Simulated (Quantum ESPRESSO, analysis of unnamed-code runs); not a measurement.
# AlN (P6_3mc):V_N, the line between charges +1/0 (Quantum ESPRESSO), part 2 of 2

How strongly does a change of charge (+1/0) at V_N couple to the lattice of AlN (P6_3mc)? Model: a cell of 72 host atoms with 1 N taken out.

Quantum ESPRESSO 7.5; Quantum ESPRESSO plane-wave DFT, PBE, JTH 2.0 PBE potentials; two charge states of a defect supercell and the line between their minima.

So far: Set-up; Relaxation at charge +1; Relaxation at charge 0.

### 3. Relaxation at charge 0 (continued)

Level of this step: Quantum ESPRESSO plane-wave DFT, PBE, JTH 2.0 PBE potentials; relaxation of all atoms of a defect supercell at fixed charge in a uniform background (Quantum ESPRESSO).

Levels next to the filling edge at the end (bands from 1, the run's own zero):

| spin | band | energy (eV) | filled by count |
| --- | --- | --- | --- |
| up | 138 | 6.734 | yes |
| up | 139 | 6.819 | yes |
| up | 140 | 6.823 | yes |
| up | 141 | 7.023 | yes |
| up | 142 | 10.286 | yes |
| up | 143 | 11.220 | no |
| up | 144 | 11.302 | no |
| up | 145 | 11.435 | no |
| up | 146 | 12.073 | no |
| up | 147 | 12.079 | no |
| down | 137 | 6.537 | yes |
| down | 138 | 6.823 | yes |
| down | 139 | 6.828 | yes |
| down | 140 | 6.970 | yes |
| down | 141 | 7.036 | yes |
| down | 142 | 11.056 | no |
| down | 143 | 11.424 | no |
| down | 144 | 11.447 | no |
| down | 145 | 11.450 | no |
| down | 146 | 12.146 | no |

From the first step to the last the energy fell by 1.049 eV, and the largest move was 0.17 Å (Al33).

### 4. Single points along the line

The straight line between the two minima reduces the change of structure to one coordinate; points past both ends test how harmonic the wells are.

R(λ) = R₀ + λ (R₁ − R₀), centre of mass held: λ = 0 is the minimum of charge 0, λ = 1 that of charge +1. One of the runs, charge +1 at λ = 0:

File pw.in:

```
&CONTROL
  calculation = 'scf'
  prefix = 'pwscf'
  outdir = './tmp'
  pseudo_dir = './pseudo'
  tprnfor = .true.
  disk_io = 'low'
/
&SYSTEM
  ibrav = 0
  nat = 71
  ntyp = 2
  ecutwfc = 40
  ecutrho = 240
  nbnd = 149
  occupations = 'smearing'
  smearing = 'fd'
  degauss = 0.00073499
  tot_charge = 1
  nosym = .true.
/
&ELECTRONS
  conv_thr = 7d-08
  electron_maxstep = 100
  mixing_beta = 0.5
  startingpot = 'file'
  startingwfc = 'file'
/
ATOMIC_SPECIES
Al    26.9815 Al.GGA_PBE-JTH.UPF
N     14.0070 N.GGA_PBE-JTH.UPF
CELL_PARAMETERS angstrom
   9.3429590223   -0.0000000008    0.0000000000
  -4.6714796612    8.0912399429    0.0000000000
   0.0000000000    0.0000000000    9.9740317763
ATOMIC_POSITIONS crystal
Al     0.2208356245    0.1093963092    0.2478113933
Al     0.1111535201    0.2226316774    0.4995330582
[... 23 atom lines left out ...]
Al     0.4476891359    0.2294939575    0.4926259124
[... 5 atom lines left out ...]
N      0.4453537917    0.2247225620    0.6863138722
Al     0.5498623315    0.4341308947    0.2432245684
Al     0.4520842152    0.5568378843    0.5057699159
[... 1 atom line left out ...]
Al     0.5565292560    0.4470332503    0.7460915099
[... 20 atom lines left out ...]
Al     0.7708848743    0.5569663968    0.5059909262
[... 13 atom lines left out ...]
N      0.7775348532    0.8890997829    0.6910077477
K_POINTS gamma
```

Command:

```sh
$ OMP_NUM_THREADS=1 mpirun -n 4 pw.x -in pw.in > pw.out
```

What it wrote:

```text
[shortened: banners, details of potentials and solvers, and blank lines are left out]
[banner, memory and clock lines left out]
     file Al.GGA_PBE-JTH.UPF: wavefunction(s)  3S 0S 3P 0P renormalized
     file N.GGA_PBE-JTH.UPF: wavefunction(s)  0S 0P renormalized
     gamma-point specific algorithms are used
     bravais-lattice index     =            0
     lattice parameter (alat)  =      17.6556  a.u.
     unit-cell volume          =    5088.2316 (a.u.)^3
     number of atoms/cell      =           71
     number of atomic types    =            2
     number of electrons       =       282.00
     number of Kohn-Sham states=          149
     kinetic-energy cutoff     =      40.0000  Ry
     charge density cutoff     =     240.0000  Ry
     scf convergence threshold =      7.0E-08
     mixing beta               =       0.5000
     number of iterations used =            8  plain     mixing
     Exchange-correlation= SLA PW PBX PBC
[...]
Checking if some PAW data can be deallocated...
     Self-consistent Calculation
     iteration #  1     ecut=    40.00 Ry     beta= 0.50
[...]
total energy              =   -2416.66831989 Ry
     estimated scf accuracy    <       2.12510945 Ry
     iteration #  2     ecut=    40.00 Ry     beta= 0.50
[...]
total energy              =   -2417.07469876 Ry
     estimated scf accuracy    <       0.00000019 Ry
     iteration # 11     ecut=    40.00 Ry     beta= 0.50
[...]
k = 0.0000 0.0000 0.0000 ( 10846 PWs)   bands (ev):
    -8.0644  -7.2687  -7.1644  -6.9675  -6.9623  -6.8461  -6.8159  -6.7664
[...]
the Fermi energy is     7.6954 ev
!    total energy              =   -2417.07469880 Ry
[...]
estimated scf accuracy    <       0.00000003 Ry
[...]
convergence has been achieved in  11 iterations
     Forces acting on atoms (cartesian axes, Ry/au):
     atom    1 type  1   force =    -0.01622542   -0.01432528   -0.00594162
[...]
Total force =     0.190394     Total SCF correction =     0.000286
```

Energies over each state's relaxed minimum (eV):

| λ | Q (amu½ Å) | charge +1 | charge 0 |
| --- | --- | --- | --- |
| -0.4 | -0.609 | 1.0943 | 0.0905 |
| 0 | 0.000 | 0.5561 | 0.0000 |
| 0.5 | 0.762 | 0.1379 | 0.1299 |
| 1 | 1.523 | 0.0000 | 0.4610 |
| 1.4 | 2.132 | 0.0884 | 0.7530 * |

A star marks a point with partly filled levels or a much changed spin density, which may lie on another state.

### 5. Configuration-coordinate diagram

Each curve is fitted by a parabola E = ½ Ω² Q² through its minimum; S = relaxation energy / ħΩ. Starred points are left out of the fits.

ΔQ = 1.523 amu½ Å, ΔR = 0.326 Å, modal mass 21.9 amu.

| state | ħΩ (meV) | relaxation energy (eV) | S | largest miss (meV) |
| --- | --- | --- | --- | --- |
| charge +1 | 44.8 | 0.556 | 12.40 | 1.7 |
| charge 0 | 41.0 | 0.461 | 11.24 | 15.8 |

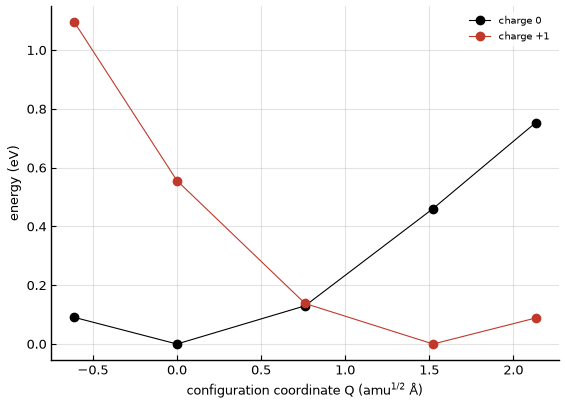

The computed points of both states, each from its own minimum.

### 6. What came out

```yaml
delta_q: 1.52 amu½ Å
relaxation_energy_of_charge_plus_1: 0.56 eV
relaxation_energy_of_charge_0: 0.46 eV
huang_rhys_factor_of_charge_0: 11.2
```

**Reading.** The change of charge moves the atoms by ΔQ = 1.52 amu½ Å, and the cell's lattice takes up 0.56 eV (charge +1) and 0.46 eV (charge 0). From the minimum of charge 0 to that of charge +1 the largest moves are 0.11 to 0.13 Å, by 3 Al and 1 N atoms, 1.8 to 3.2 Å from the defect's centre. These are differences at fixed charge from uncorrected cell energies; ions beyond the cell can't answer, so in an ionic host they are too small. No level is placed here, since that needs the host's edges and a correction. Limits: one start from small random displacements, which can miss a deeper distorted minimum; one cell of 71 atoms at the zone centre, images 9.3 Å apart; that one point can miss the host's band edges, so a level near an edge may be bound by the sampling alone; PBE makes the gap too small and tends to spread out bound carriers.

[Logs are printed without paths, hosts, clocks, repeated set-up lines and the standing remarks that a program may print on its own settings, such as how far it seeks lower states.]

[Hosts, paths, dates, database ids (printed as entryN), source tags and the programs' standing remarks are cut or masked in the printed files.]
